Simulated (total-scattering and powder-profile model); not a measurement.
# Pair distribution function of Cs₄PbBr₆

Cs₄PbBr₆ (space group R3̄c, No. 167); a = 13.722 Å and c = 17.299 Å. Total scattering of X-rays by this structure would give the G(r) below, computed and cut at Q = 22 Å⁻¹.

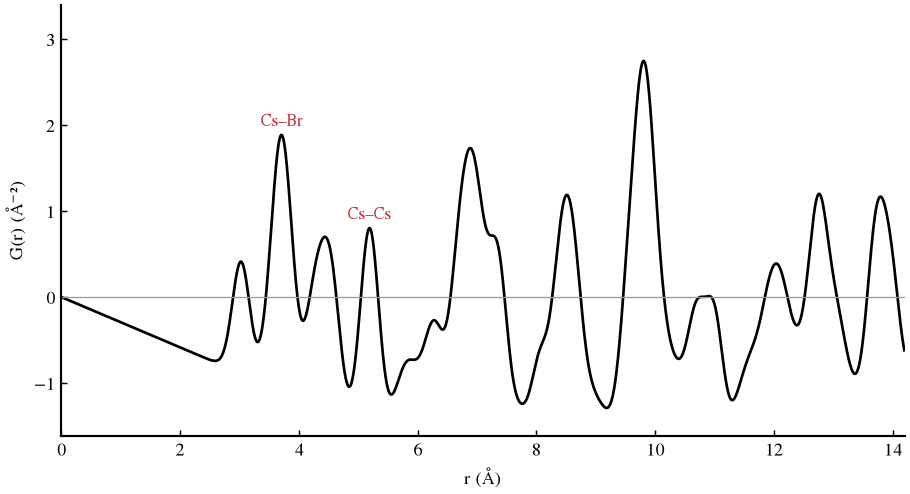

The first peak, at 3.02 Å, comes from Pb–Br pairs: in the structure Pb has six Br neighbours at 3.03 Å. Next come Cs–Br pairs at 3.56 Å. Below the first distance there are no pairs, so G(r) falls along −4πρ₀r, here with ρ₀ = 0.023 atoms/Å³. With X-rays a pair counts by the product of its electrons: Pb–Pb weighs 5.5 times as much as Br–Br.

```
 pair  distance (Å)  neighbours per first atom
Pb–Br          3.03                          6
Cs–Br          3.56                        1.5
Cs–Br  3.69 to 3.83                          6
Br–Br          4.08                          1
Br–Br          4.28                          4
Cs–Pb          4.32                        0.5
Br–Br          4.44                          1
```
